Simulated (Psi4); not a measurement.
# HSE06/def2-SVPD (core potential) run of CH2ClI (chloroiodomethane)

Aim: the vertical singlet–triplet gap of CH2ClI (chloroiodomethane) at HSE06/def2-SVPD (core potential), from 2 runs. 

The calculation is run with Psi4 1.11.

**What is known from experiment.**

Chloroiodomethane has been studied in the gas phase by photoionisation. Mass-analysed threshold ionisation in earlier work gave an adiabatic ionisation energy of 9.7506 ± 0.0006 eV [1]. The onset of the parent-ion yield, measured with synchrotron radiation on an effusive beam at 298 K, is 9.71 ± 0.01 eV [1]. The source regards the two as consistent [1], though they differ by 0.04 eV, more than the stated uncertainties. The electron is removed from the iodine nonbonding orbitals, leaving the cation in its ground state [1].

Photoionisation efficiency curves from the same beam experiment gave appearance energies for the fragment ions. Loss of iodine, forming CH₂Cl⁺, begins at 10.79 ± 0.01 eV, and loss of chlorine, forming CH₂I⁺, at 11.66 ± 0.03 eV [1]. The source attributes the former to direct breaking of the C–I bond [1]. Spin–orbit coupling in the free iodine atom lowers this threshold by roughly 0.3 eV relative to a calculation that omits it.

I⁺ appears at 13.15 ± 0.19 eV and ICl⁺ at 15.01 ± 0.02 eV [1]. Both lie above the adiabatic thresholds calculated for barrierless dissociation, ICl⁺ by much the more [1], and they are upper limits to the reaction energies.

For the electronic ground state, earlier experimental work gave a C–Cl length of 1.774 Å, a C–I length of 2.137 Å and a Cl–C–I angle of 112.5° [1].

Sources

[1] "VUV Photofragmentation of Chloroiodomethane: The Iso-CH2I–Cl and Iso-CH2Cl–I Radical Cation Formation" (2020, doi:10.1021/acs.jpca.0c05754)

The runs below aren't set against these values.

### Step 1. The system as given

CH2ClI: 5 atoms, total charge 0, spin state singlet. As SMILES, `ClCI`. The shape is that of a PBE0-D4/def2-TZVP optimisation.

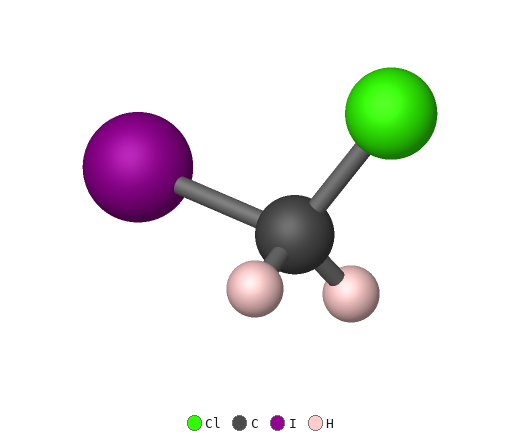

Viewed from a chosen angle; chlorine green, carbon dark grey, iodine purple, hydrogen pink.

### Step 2. Energy and forces at HSE06/def2-SVPD (core potential)

ch2cli.json

```json
{
 "schema_name": "qcschema_input",
 "schema_version": 1,
 "molecule": {
  "schema_name": "qcschema_molecule",
  "schema_version": 2,
  "symbols": ["Cl", "C", "I", "H", "H"],
  "geometry": [-2.8006875, 0.36615333, 1.64037676, -0.11457409, 0.19301663, -0.29307762, 2.93638873, -1.89048202, 1.3282318, 0.58727019, 2.08822296, -0.63462672, -0.60835953, -0.7569109, -2.04090421],
  "molecular_charge": 0,
  "molecular_multiplicity": 1,
  "fix_symmetry": "c1",
  "fix_com": true,
  "fix_orientation": true
 },
 "driver": "gradient",
 "model": {
  "method": "hse06",
  "basis": "def2-SVPD"
 },
 "keywords": {
  "puream": true,
  "e_convergence": 1e-09,
  "d_convergence": 1e-08,
  "scf_type": "pk",
  "dft_radial_points": 99,
  "dft_spherical_points": 590
 }
}
```

Started as:

```
$ psi4 --qcschema ch2cli.json -n 1 --memory 2200MB
```

stdout:

```text
[...]
    !!!  WARNING: ECP capability is in beta. Please check occupations closely.  !!!
[...]
  Running in c1 symmetry.
[...]
  Nuclear repulsion =  160.591349074183626
[...]
  Multiplicity = 1
[...]
  Nalpha       = 25
  Nbeta        = 25
[...]
    Number of basis functions: 98
[...]
   @RKS iter   1:  -795.96461173637545   -1.23681e+00   1.19515e-02 ADIIS/DIIS
[...]
   @RKS iter  25:  -796.86877639655847   -3.06500e-10   7.96626e-10 DIIS
[...]
    Orbital Energies [Eh]
    ---------------------
    Doubly Occupied:
       1A   -101.699338     2A    -10.333127     3A     -9.540157
       4A     -7.280103     5A     -7.270088     6A     -7.269654
       7A     -6.897373     8A     -4.915231     9A     -4.899792
      10A     -4.899386    11A     -1.941513    12A     -1.936649
      13A     -1.936297    14A     -1.923066    15A     -1.923062
      16A     -0.895832    17A     -0.743437    18A     -0.646255
      19A     -0.491902    20A     -0.457971    21A     -0.413449
      22A     -0.321358    23A     -0.313324    24A     -0.268635
      25A     -0.266962
[...]
  @RKS Final Energy:  -796.86877639655847
   => Energetics <=
    Nuclear Repulsion Energy =            160.5913490741836256
    One-Electron Energy =               -1525.0048363659602728
    Two-Electron Energy =                 611.1116988086321271
    DFT Exchange-Correlation Energy =     -43.5669879134140174
    Empirical Dispersion Energy =           0.0000000000000000
    VV10 Nonlocal Energy =                  0.0000000000000000
    Total Energy =                       -796.8687763965584736
[...]
 Multipole Moments:
 ------------------------------------------------------------------------------------
     Multipole            Electronic (a.u.)      Nuclear  (a.u.)        Total (a.u.)
 ------------------------------------------------------------------------------------
 L = 1.  Multiply by 2.5417464519 to convert [e a0] to [Debye]
 Dipole X            :        -24.9822374           25.0894969            0.1072595
 Dipole Y            :         38.7494653          -38.5480320            0.2014332
 Dipole Z            :        -57.1569295           56.6582033           -0.4987262
 Magnitude           :                                                    0.5484595
[...]
  -Total Gradient:
     Atom            X                  Y                   Z
    ------   -----------------  -----------------  -----------------
       1        0.003988933660    -0.000556706289    -0.002265696310
       2        0.000356493995     0.001095570056    -0.002511952062
       3       -0.004646300616     0.003074479863    -0.002268951666
       4       -0.001601700856    -0.005964257243     0.001468076729
       5        0.001893881774     0.002355151379     0.005578225957
[...]
```

The result, in JSON:

```text
{
 "driver": "gradient",
 "model": {
  "method": "hse06",
  "basis": "def2-SVPD"
 },
 "success": true,
 "return_result": [0.003988933660209554, -0.0005567062889033168, -0.002265696309580262, 0.0003564939953967193, 0.0010955700560957154, -0.0025119520624690694, -0.004646300616278146, 0.00307447986304224, -0.0022689516661528186, -0.001601700855558677, -0.0059642572425652185, 0.001468076729419135, 0.0018938817737028657, 0.0023551513785547984, 0.005578225957219046],
 "properties": {
  "calcinfo_nbasis": 98,
  "calcinfo_nmo": 98,
  "calcinfo_nalpha": 25,
  "calcinfo_nbeta": 25,
  "calcinfo_natom": 5,
  "nuclear_repulsion_energy": 160.59134907418363,
  "return_energy": -796.8687763965585,
  "return_gradient": [0.003988933660209554, -0.0005567062889033168, -0.002265696309580262, 0.0003564939953967193, 0.0010955700560957154, -0.0025119520624690694, -0.004646300616278146, 0.00307447986304224, -0.0022689516661528186, -0.001601700855558677, -0.0059642572425652185, 0.001468076729419135, 0.0018938817737028657, 0.0023551513785547984, 0.005578225957219046],
  "scf_one_electron_energy": -1525.0048363659603,
  "scf_two_electron_energy": 611.1116988086321,
  "scf_xc_energy": -43.56698791341402,
  "scf_dipole_moment": [0.10725948829781728, 0.2014332315600882, -0.49872621358105107],
  "scf_total_energy": -796.8687763965585,
  "scf_total_gradient": [0.003988933660209554, -0.0005567062889033168, -0.002265696309580262, 0.0003564939953967193, 0.0010955700560957154, -0.0025119520624690694, -0.004646300616278146, 0.00307447986304224, -0.0022689516661528186, -0.001601700855558677, -0.0059642572425652185, 0.001468076729419135, 0.0018938817737028657, 0.0023551513785547984, 0.005578225957219046],
  "scf_iterations": 25
 }
}
```

Run time: 74 s. Hardware: 1 thread of AMD EPYC 7R43 (Zen 3), shared host; peak memory 1.2 GiB.

### Step 3. The triplet: a single-point energy at UHSE06/def2-SVPD (core potential)

ch2cli.in

```
memory 2200 mb

molecule {
  0 3
  Cl
  C 1 1.75376
  I 2 2.135018 1 113.91884
  H 2 1.084626 1 109.05317 3 -118.92271
  H 2 1.084631 4 111.64966 1 120.57452
  units angstrom
  symmetry c1
}

set basis def2-SVPD
set reference uks
set puream true
set e_convergence 1e-09
set d_convergence 1e-08
set scf_type pk
set dft_radial_points 99
set dft_spherical_points 590
set maxiter 100

energy("hse06")
print_variables()
```

Started as:

```
$ psi4 -n 1 ch2cli.in ch2cli.out
```

ch2cli.out:

```text
[...]
    !!!  WARNING: ECP capability is in beta. Please check occupations closely.  !!!
[...]
  Running in c1 symmetry.
[...]
  Nuclear repulsion =  160.591316158324560
[...]
  Multiplicity = 3
[...]
  Nalpha       = 26
  Nbeta        = 24
[...]
    Number of basis functions: 98
[...]
   @UKS iter   1:  -795.42108788975429   -6.21723e-01   1.36559e-02 ADIIS/DIIS
[...]
   @UKS iter  35:  -796.71371173804596    9.39508e-10   2.02098e-09 DIIS
[...]
   @S^2 Observed:                2.004724630E+00
[...]
    Orbital Energies [Eh]
    ---------------------
    Alpha Occupied:
       1A   -101.679735     2A    -10.274002     3A     -9.520149
       4A     -7.259534     5A     -7.250354     6A     -7.250338
       7A     -6.945530     8A     -4.964857     9A     -4.951031
      10A     -4.942719    11A     -1.991184    12A     -1.988450
      13A     -1.981613    14A     -1.970538    15A     -1.970241
      16A     -0.879373    17A     -0.773180    18A     -0.655995
      19A     -0.480773    20A     -0.442650    21A     -0.423505
      22A     -0.347172    23A     -0.315538    24A     -0.303380
      25A     -0.297218    26A     -0.124344
    Alpha Virtual:
[...]
  @UKS Final Energy:  -796.71371173804596
   => Energetics <=
    Nuclear Repulsion Energy =            160.5913161583245596
    One-Electron Energy =               -1524.4017374899840433
    Two-Electron Energy =                 610.6780086211473417
    DFT Exchange-Correlation Energy =     -43.5812990275338379
    Empirical Dispersion Energy =           0.0000000000000000
    VV10 Nonlocal Energy =                  0.0000000000000000
    Total Energy =                       -796.7137117380459586
[...]
 Multipole Moments:
 ------------------------------------------------------------------------------------
     Multipole            Electronic (a.u.)      Nuclear  (a.u.)        Total (a.u.)
 ------------------------------------------------------------------------------------
 L = 1.  Multiply by 2.5417464519 to convert [e a0] to [Debye]
 Dipole X            :         -0.0000130            0.0000117           -0.0000013
 Dipole Y            :        -42.0640456           42.1834846            0.1194391
 Dipole Z            :         41.1842683          -40.5576422            0.6266261
 Magnitude           :                                                    0.6379075
[...]
```

It took 1.9 min on 1 thread of AMD EPYC 7R43 (Zen 3), shared host; peak memory 1.2 GiB.

### Step 4. Results

Level: HSE06/def2-SVPD (core potential).

| quantity | value |
| --- | --- |
| singlet: total energy | -796.86878 Eh |
| singlet: dipole moment | 1.39 D |
| singlet: HOMO energy | -7.26 eV |
| singlet: LUMO energy | -1.90 eV |
| singlet: HOMO–LUMO gap | 5.37 eV |
| singlet: largest force on an atom | 0.326 eV/Å |
| triplet: total energy | -796.71371 Eh |
| triplet: dipole moment | 1.62 D |
| triplet: HOMO energy (highest over α and β) | -3.38 eV |
| triplet: ⟨S²⟩ | 2.005 |
| vertical energy of the triplet above the singlet | 4.220 eV |

At this shape the triplet lies 4.22 eV (407 kJ/mol) above the singlet. The largest force (singlet) is 0.33 eV/Å: the shape isn't a stationary point for this species at this level.
